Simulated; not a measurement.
# How the atoms sit in BiSI

BiSI (space group Pnma, No. 62), a = 8.311 Å, b = 4.108 Å and c = 10.014 Å. This is the relaxed structure, by LDA.

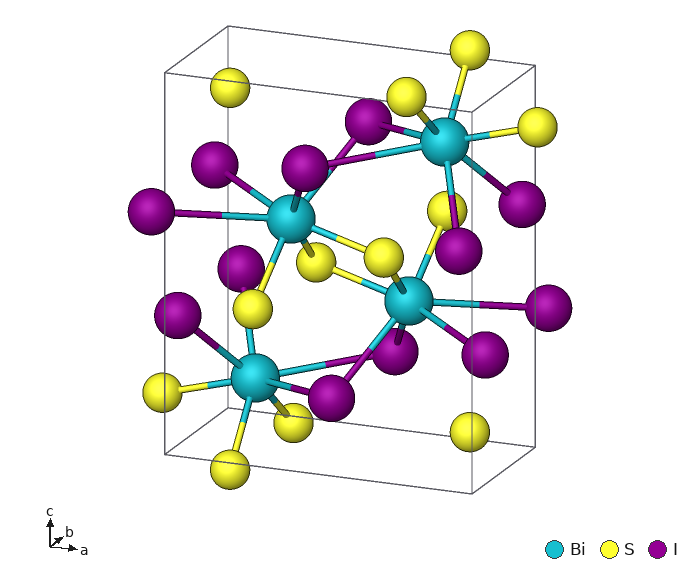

The frame is the conventional cell. Atoms beyond the cell are drawn where they complete the neighbours of those inside.

Each Bi has four I and three S neighbours, 2.61–3.59 Å away. Each S is bound to three Bi. Each I is bound to four Bi. Taken together, the bonds run through the whole crystal in three dimensions.

With 4 formula units in a cell of 341.9 Å³ the density is 7.15 g/cm³.

Run time: 47 s on 4 threads of Intel Xeon 6975P-C (Granite Rapids), shared host (cell relaxation, LDA, BiSI, 12 atoms, k-mesh 3×6×3, cutoff 420 eV).
